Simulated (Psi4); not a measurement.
# SiH3Cl (chlorosilane): wB97M-V/aug-cc-pVDZ

Aim: the energy change on altering one bond length of SiH3Cl (chlorosilane) at wB97M-V/aug-cc-pVDZ, from 2 runs. 

The calculation is run with Psi4 1.11.

9 further runs of the same task are left out: 7 that didn't finish, 2 set aside as unsound or not needed.

**Experimental background.**

From NIST CCCBDB, for the gas: dipole moment 1.31 D.

The runs below are set against these values where they give the same quantity.

## 1. The structure to begin with

SiH3Cl: 5 atoms, total charge 0, spin state singlet. As SMILES, `[SiH3]Cl`. The shape is that of a PBE0-D4/def2-TZVP optimisation.

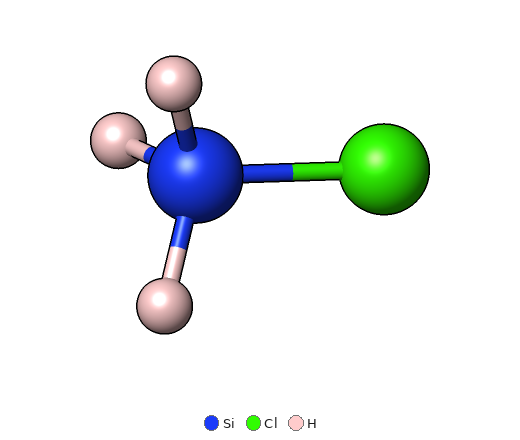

The structure, seen from a chosen angle (silicon blue, chlorine green, hydrogen pink).

## 2. The energy at wB97M-V/aug-cc-pVDZ

The input, input.dat:

```
memory 1.6 GB

molecule {
  Si    -0.112000     0.018600    -0.030900
  Cl     1.838300    -0.513500     0.329900
  H     -0.950900    -0.488300     1.079100
  H     -0.534700    -0.585700    -1.314900
  H     -0.190800     1.495400    -0.104700
  units angstrom
  symmetry c1
}

set {
  basis aug-cc-pVDZ
  reference rks
  puream true
  e_convergence 1e-09
  d_convergence 1e-08
  scf_type pk
  dft_radial_points 99
  dft_spherical_points 590
}

e, wfn = energy("wb97m-v", return_wfn=True)
```

Launch:

```bash
$ psi4 -i input.dat -o output.dat -n 1
```

output.dat:

```text
[...]
  Running in c1 symmetry.
[...]
  Nuclear repulsion =   86.337218216617615
[...]
  Multiplicity = 1
[...]
  Nalpha       = 17
  Nbeta        = 17
[...]
    Number of basis functions: 81
[...]
   @RKS iter   1:  -751.46175909788781   -3.26511e-01   1.88297e-03 DIIS/ADIIS
[...]
   @RKS iter  10:  -751.47828570931142   -1.59162e-12   1.52776e-09 DIIS
[...]
    Orbital Energies [Eh]
    ---------------------
    Doubly Occupied:
       1A   -101.881143     2A    -66.472705     3A     -9.648269
       4A     -7.350591     5A     -7.344750     6A     -7.344750
       7A     -5.494852     8A     -3.810929     9A     -3.807432
      10A     -3.807432    11A     -0.955886    12A     -0.668231
      13A     -0.491457    14A     -0.487183    15A     -0.487176
      16A     -0.414130    17A     -0.414124
[...]
  @RKS Final Energy:  -751.47828570931142
   => Energetics <=
    Nuclear Repulsion Energy =             86.3372182166176145
    One-Electron Energy =               -1209.8749884284734435
    Two-Electron Energy =                 410.3397043143946803
    DFT Exchange-Correlation Energy =     -38.4215429260533696
    Empirical Dispersion Energy =           0.0000000000000000
    VV10 Nonlocal Energy =                  0.1413231142030419
    Total Energy =                       -751.4782857093114217
[...]
 Multipole Moments:
 ------------------------------------------------------------------------------------
     Multipole            Electronic (a.u.)      Nuclear  (a.u.)        Total (a.u.)
 ------------------------------------------------------------------------------------
 L = 1.  Multiply by 2.5417464519 to convert [e a0] to [Debye]
 Dipole X            :          4.4656956           -4.9863142           -0.5206185
 Dipole Y            :         -1.2182332            1.3603234            0.1420902
 Dipole Z            :          0.8259237           -0.9222995           -0.0963758
 Magnitude           :                                                    0.5481985
[...]
```

Wall time 2.1 min (1 thread of Intel Xeon Platinum 8259CL at 2.50GHz (Skylake/Cascade Lake), shared host); peak memory 0.99 GiB.

## 3. The distorted shape at the same level

The input, calc.py:

```python
import psi4

psi4.set_memory(1600000000)
psi4.set_num_threads(1)
psi4.core.set_output_file('psi4.out', False)

m = psi4.geometry("""
0 1
Si    -0.017442    -1.753530     0.057658
Cl     1.932858    -2.285630     0.418458
H     -0.856342    -2.260430     1.167658
H     -0.440142    -2.357830    -1.226342
H     -0.190800     1.495400    -0.104700
symmetry c1
""")

psi4.set_options({
    'basis': 'aug-cc-pVDZ',
    'puream': True,
    'e_convergence': 1e-09,
    'd_convergence': 1e-08,
    'scf_type': 'pk',
    'dft_radial_points': 99,
    'dft_spherical_points': 590,
})

e, wfn = psi4.energy("wb97m-v", return_wfn=True)
print(f'wb97m-v energy: {e:.10f} Eh')
```

Launch:

```bash
$ python calc.py
```

psi4.out:

```text
[...]
  Running in c1 symmetry.
[...]
  Nuclear repulsion =   82.380996144496038
[...]
  Multiplicity = 1
[...]
  Nalpha       = 17
  Nbeta        = 17
[...]
    Number of basis functions: 81
[...]
   @RKS iter   1:  -751.27355747224647   -3.80523e-01   2.09131e-03 ADIIS/DIIS
[...]
   @RKS iter  11:  -751.30497615074421   -1.03455e-11   5.58785e-09 DIIS
[...]
    Orbital Energies [Eh]
    ---------------------
    Doubly Occupied:
       1A   -101.911502     2A    -66.531018     3A     -9.677883
       4A     -7.380312     5A     -7.374733     6A     -7.373997
       7A     -5.547255     8A     -3.863228     9A     -3.861315
      10A     -3.858855    11A     -0.982059    12A     -0.676522
      13A     -0.517052    14A     -0.514262    15A     -0.470496
      16A     -0.439756    17A     -0.309101
[...]
  @RKS Final Energy:  -751.30497615074421
   => Energetics <=
    Nuclear Repulsion Energy =             82.3809961444960379
    One-Electron Energy =               -1200.8711580506915197
    Two-Electron Energy =                 405.3337516505761755
    DFT Exchange-Correlation Energy =     -38.2901857653869939
    Empirical Dispersion Energy =           0.0000000000000000
    VV10 Nonlocal Energy =                  0.1416198702620800
    Total Energy =                       -751.3049761507442099
[...]
 Multipole Moments:
 ------------------------------------------------------------------------------------
     Multipole            Electronic (a.u.)      Nuclear  (a.u.)        Total (a.u.)
 ------------------------------------------------------------------------------------
 L = 1.  Multiply by 2.5417464519 to convert [e a0] to [Debye]
 Dipole X            :          4.7850332           -5.0721876           -0.2871544
 Dipole Y            :         -3.9831916            2.9696938           -1.0134978
 Dipole Z            :          0.9939806           -1.0027239           -0.0087434
 Magnitude           :                                                    1.0534286
[...]
```

On the terminal:

```text
wb97m-v energy: -751.3049761507 Eh
```

It took 1.9 min on 1 thread of Intel Xeon Platinum 8259CL at 2.50GHz (Skylake/Cascade Lake), shared host; peak memory 1.2 GiB.

## 4. Results

Level: wB97M-V/aug-cc-pVDZ.

| quantity | value |
| --- | --- |
| first shape: total energy | -751.47829 Eh |
| first shape: dipole moment | 1.39 D |
| first shape: HOMO energy | -11.27 eV |
| first shape: LUMO energy | 0.52 eV |
| first shape: HOMO–LUMO gap | 11.79 eV |
| distorted shape: total energy | -751.30498 Eh |
| distorted shape: dipole moment | 2.68 D |
| distorted shape: HOMO energy | -8.41 eV |
| distorted shape: LUMO energy | -2.39 eV |
| distorted shape: HOMO–LUMO gap | 6.02 eV |
| energy change with the Si1–H5 bond stretched from 1.481 to 3.258 Å | 4.716 eV |

What this shows: With the Si1–H5 bond stretched from 1.481 to 3.258 Å the energy rises by 4.72 eV (455 kJ/mol). The first shape isn't relaxed at this level, so the change isn't measured from a minimum. A restricted reference can't describe the breaking bond well at this length. The measured dipole moment is 1.31 D (NIST CCCBDB); the computed value is 0.08 D (6 %) too high.
